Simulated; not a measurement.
# The substitutional impurity In_Si in SiC (P6_3mc) at charge −1, part 2 of 2

How does the lattice of SiC (P6_3mc) respond to In_Si at charge −1, and which states lie at the filling edge? The model is a cell of 108 host atoms with 1 Si taken out and 1 In put in.

Plane-wave PAW DFT, r2SCAN; relaxation and single points of a defect supercell at fixed charge in a uniform background.

So far: The structure; Relaxing the atoms, r2SCAN.

## Step 3: Levels and charges at this geometry

Level of this step: plane-wave PAW DFT, r2SCAN; single point of a charged defect supercell on the structure relaxed with r2SCAN; PAW set soft_1.

The relaxed structure is kept and the sampling changed to a 2×2×2 shifted mesh. This run also reports how far each state near the gap is spread.

The sampling is now a 2×2×2 shifted mesh.

File qm1.point/input.yaml:

```yaml
crystal:
  checkpoint: "../qm1.relax.run"
  host: checkpoint
total_charge: -1
basis:
  ecutwfc: 500
  xc_grid: 2
hamiltonian:
  xc: r2scan
  pseudopotentials: { kind: paw, paw: { folder: soft_1 } }
kpoints:
  mp_grid: { grid: [2, 2, 2], shift: [0.5, 0.5, 0.5] }
scf:
  occupations: { method: fermi_dirac, width: 0.01 }
  max_iter: 100
output:
  forces: true
  eigenvalues: true
  charged_corrections:
    epsilon: [7.09, 7.09, 7.35]
    static_epsilon: [10.43, 10.43, 10.95]
    defect_position: [0.666667, 0.666667, 0.499722]
  eigenstates: { localisation: true }
  populations: true
  band_densities: [{ bands: [v1, v1] }, { bands: [c1, c1] }]
  write_density: true
  write_potential: true
  volumetric_format: npy
  elf: true
checkpoint:
  read: "../qm1.relax.run"
  write: "../qm1.point.run"
  compress: false
  write_wavefunctions: false
  write_every: 100000
```

On the command line:

```sh
dft run input.yaml --threads 4 --pin off --max-ram 15073MiB --backend cpu --events-out ev --progress --plain --runs-dir out
```

Numbers of over 12 decimals in the logs are rounded to 6 here.

Log:

```text
[...]
crystal.checkpoint: the structure is that of <dir>, a `relax` run, at its step 5: its result, under r2scan at a charge of -1 e; 108 atoms read, 0 with a starting moment; crystal.structure_sha256 for this input is
[...]
Crystal: 108 atoms, lattice volume = 1116.095 Å³
Basis set: ecut = 500 eV, 28399 PW (Γ), exchange–correlation on 144×144×240 points (8 copies of the dense FFT grid, shifted against one another)
Bands: 329, of which v1, the nominal top of the filled ones, is band 221 counted from 1 (220 counted from 0)
Symmetry: 1 space group operations
[...]
k-points: 4 of 8 (time reversal used)
[...]
SCF iter   6: F=-53090.341522 eV  HF=-53090.341522 eV  |F-HF|=1.12e-8  |Δ(HF+E_count)|=   5.60e-8  Δρ=1.97e-6  dr2=4.26e-8  dr2_τ=4.43e-9  ethr=2.26e-11  ⟨swp⟩=17.0  Hψ=10632  notcnv=0
SCF 1 converged in 6 iterations: F = -53090.341522 eV  dr2 = 4.26e-8
[...]
SCF converged after 6 iterations
Free energy (F): -53090.341522 eV
[...]
Internal energy: -53090.341522 eV  (E = F + TS)
E sigma→0 (E₀):  -53090.341522 eV
Fermi energy:    11.016979 eV
[...]
--- Forces (eV/Å), atoms counted from 1 ---
  atom   1  Si     0.04602835    -0.02438340     0.03136600
  atom   2  Si    -0.03430876     0.02340581     0.03774376
  [... 2 atoms left out ...]
  atom   5  Si     0.06866866     0.04734065     0.01411791
  [... 23 atoms left out ...]
  atom  29  Si     0.01275783    -0.01226593     0.04868572
  [... 23 atoms left out ...]
  atom  53  Si    -0.00667186    -0.07810387     0.01792831
  [... 5 atoms left out ...]
  atom  59  C      0.13554186     0.05742898     0.06571082
  [... 11 atoms left out ...]
  atom  71  C     -0.12562823     0.06556991    -0.02695672
  [... 5 atoms left out ...]
  atom  77  Si     0.01028473    -0.05614786     0.03844370
  [... 11 atoms left out ...]
  atom  89  Si     0.01566416    -0.00889265     0.04261153
  [... 11 atoms left out ...]
  atom 101  In    -0.00268245    -0.00042357    -0.00371422
  [... 2 atoms left out ...]
  atom 104  C      0.08947910    -0.04298456    -0.13122403
  [... 2 atoms left out ...]
  atom 107  C      0.01610611    -0.15483299     0.05696065
  [... 1 atom left out ...]
  max |Σ_I F_I| component: 6.99e-2 eV/Å
[...]
F Makov-Payne    = n/a  (the rows are of the electrons' constant alone; dft place-levels tells what screens the charge)
[...]
--- Band table (eV) ---
[...]
[... further k-points left out ...]
--- Löwdin populations: 108 sites ---
  site symbol       q [e]
     0     Si      2.9391
     1     Si      2.9414
  [... 2 atoms left out ...]
     4     Si      2.9350
  [... 23 atoms left out ...]
    28     Si      2.9372
  [... 23 atoms left out ...]
    52     Si      2.9350
  [... 5 atoms left out ...]
    58      C      5.0279
  [... 11 atoms left out ...]
    70      C      5.0269
  [... 5 atoms left out ...]
    76     Si      2.9369
  [... 11 atoms left out ...]
    88     Si      2.9373
  [... 11 atoms left out ...]
   100     In     12.2661
  [... 2 atoms left out ...]
   103      C      5.0227
  [... 2 atoms left out ...]
   106      C      5.0279
  [... 1 atom left out ...]
  spilling = 0.010036 (of n_electrons = 442.000000)
--- Band densities, each state counted as filled ---
  window                                       electrons  max residual (eV)  cut levels
  bands: [v1, v1]                               2.000000             1.8e-9           0
  bands: [c1, c1]                               2.000000             3.0e-4           0
```

Run time: 3.8 min. Hardware: 4 threads of Arm Neoverse V1, shared host; peak memory 8.1 GiB.

Reading the cycles: dr2 is the Hartree energy of the density residual (eV), the measure of convergence; HF is the Harris–Foulkes estimate of the energy, which meets the free energy F at convergence.

Under r2SCAN at a 2×2×2 shifted mesh the largest force component on this structure is 0.15 eV/Å, so it isn't at rest in these settings.

From eigenstates.tsv, first k-point; energies on the run's zero. The participation number counts the atoms that a state is spread over, of 108; bands count from 0.

```
spin  band  energy (eV)  occupation  participation  largest share on  share
both   215        8.930        2.00           56.9               C92   0.04
both   216        9.034        2.00           63.1               C93   0.04
both   217        9.090        2.00           72.6               C20   0.03
both   218        9.231        2.00           35.3              C107   0.11
both   219        9.515        2.00           16.6              C104   0.19
both   220        9.698        2.00           12.5               C71   0.21
both   221       12.345        0.00           80.0              Si76   0.02
both   222       12.384        0.00           80.5             Si100   0.02
both   223       12.672        0.00           84.0              Si39   0.02
both   224       12.712        0.00           75.0              Si15   0.03
both   225       12.947        0.00           99.9               Si4   0.02
```

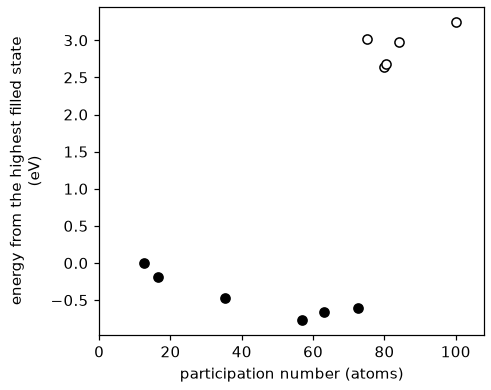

States next to the filling edge at the first k-point: energy against spread. Filled marks are occupied, open marks empty.

Under r2SCAN at the first k-point of a 2×2×2 shifted mesh, the highest filled state is spread over 12 of 108 atoms, and the lowest empty one, 2.65 eV above it, is spread over 80 of 108 atoms.

Valence electrons by atom (Löwdin), nearest atoms first, with the excess over far atoms of the same element, which can also hold differences between inequivalent host sites (the log counts sites from 0):

```
 atom  distance from the centre (Å)  electrons  excess
In101                          0.01     12.266       -
  C71                          2.10      5.027   0.044
 C107                          2.11      5.028   0.045
  C59                          2.11      5.028   0.045
 C104                          2.13      5.023   0.040
 Si29                          3.09      2.937  -0.011
 Si89                          3.09      2.937  -0.011
  Si5                          3.09      2.935  -0.013
```

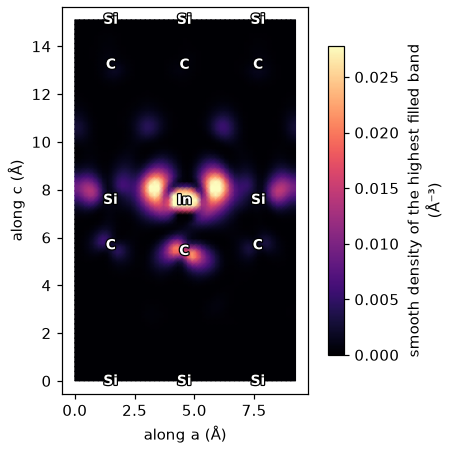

Smooth density of the highest filled band in the ac plane at fractional y = 0.667, through the centre, with atoms of Si and C and In within 0.45 Å of it.

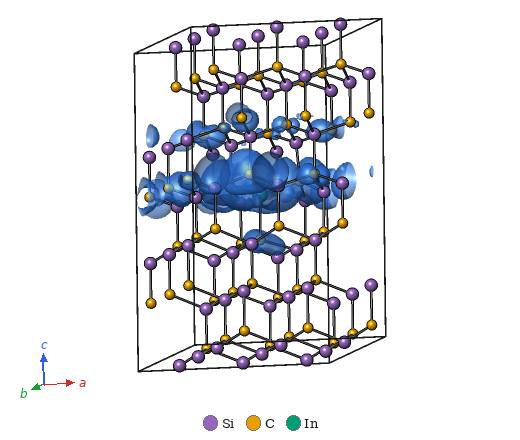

Surface of smooth density of the highest filled band = 0.0074 Å⁻³, which holds about 70 % of the integral of its size.

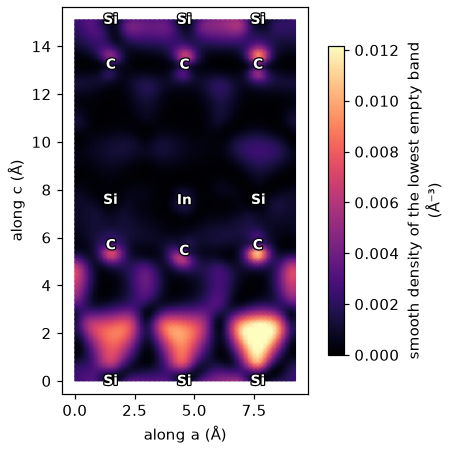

Smooth density of the lowest empty band in the ac plane at fractional y = 0.667, through the centre, with atoms of Si and C and In within 0.45 Å of it.

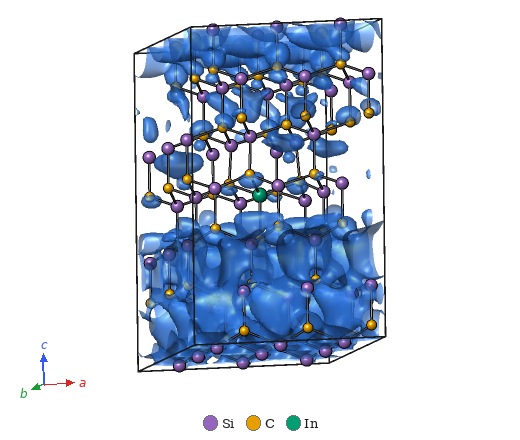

Surface of smooth density of the lowest empty band = 0.002 Å⁻³, which holds about 70 % of the integral of its size.

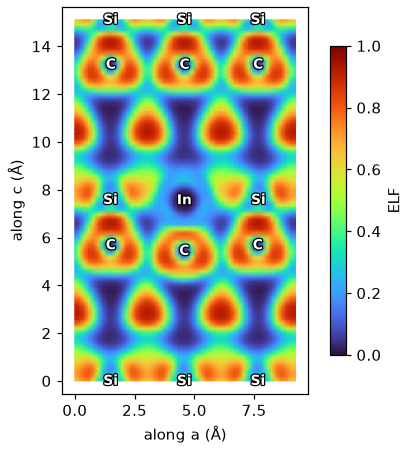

ELF in the ac plane at fractional y = 0.667, through the centre, with atoms of Si and C and In within 0.45 Å of it. It is the smooth field of the valence electrons, not physical close to the nuclei.

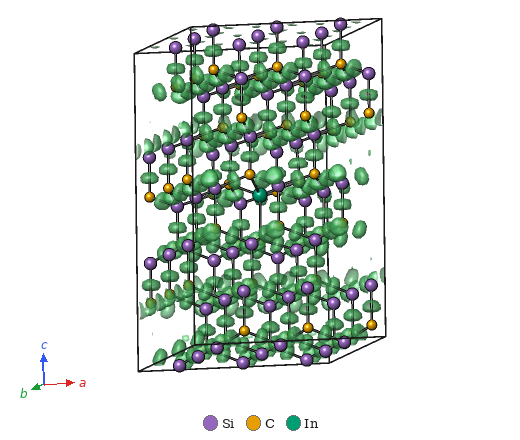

Surface of ELF = 0.85.

From the caveats of place-levels on the r2SCAN run of this state at a 2×2×2 shifted mesh, each cut to its opening words:

- charge −1: it parts from the run at its places by a charge that spreads by about 2 Å along one vector (1.4 Å or more is wide), by its potential at epsilon [7.09, 7.09, [...]

## Step 4: Results

```json
{
  "charge": "−1",
  "total moment": "none, the run has no spin polarisation",
  "energy gained in the first finished relaxation of this state as set up": "7.31 eV, from the randomly displaced start",
  "largest displacement from the ideal sites": "0.24 Å",
  "neighbours of In101": "C 2.10, C 2.11, C 2.11, C 2.12, Si 3.09, Si 3.09, Si 3.09, Si 3.10, Si 3.10, Si 3.10, Si 3.11, Si 3.11, Si 3.12, Si 3.12 Å",
  "move of In101 off its site": "0.01 Å",
  "highest filled state at the first k-point": "spread over 12 of 108 atoms",
  "lowest empty state at the first k-point": "2.65 eV above it, spread over 80 of 108 atoms"
}
```

**Reading.** At charge −1 the cell relaxes by 7.31 eV from its start (a figure that depends in part on that start) in its first finished relaxation; after the last one (r2SCAN) atoms stand up to 0.24 Å from the ideal sites; at the first k-point the highest filled state is spread over 12 of 108 atoms and the lowest empty one lies 2.65 eV above it. place-levels (r2SCAN) holds charge −1 at 0 μB, and puts (0/−1) at 0.32 eV above the valence top, with a gap of 2.37 eV. The energy fell by 7.308 eV from the randomly displaced start; against the sites as typed, C104 ends farthest off, by 0.24 Å, once the mean shift is taken out. Against a neutral run at the same places, place-levels reads the difference in charge as wide (2.03 Å where it is widest against the cell, wide from 1.39 Å); the carrier so read can be that of either run. Limits: r2SCAN makes the gap too small and tends to spread out bound carriers; spin–orbit coupling, which can matter with heavy atoms, is left out; force components of up to 0.15 eV/Å remain in a run at the final settings.

[Logs are printed without paths, hosts, clocks, repeated set-up lines and the standing remarks that a program may print on its own settings, such as how far it seeks lower states.]

[Hosts, paths, dates, database ids (printed as entryN), source tags and the programs' standing remarks are cut or masked in the printed files.]

[A defect's name tells the site on which it was built; relaxed atoms can leave that site.]

[For some hosts the program warned that the k-mesh of the response run may be too coarse for force constants and the static dielectric constant; such warnings are not shown here.]
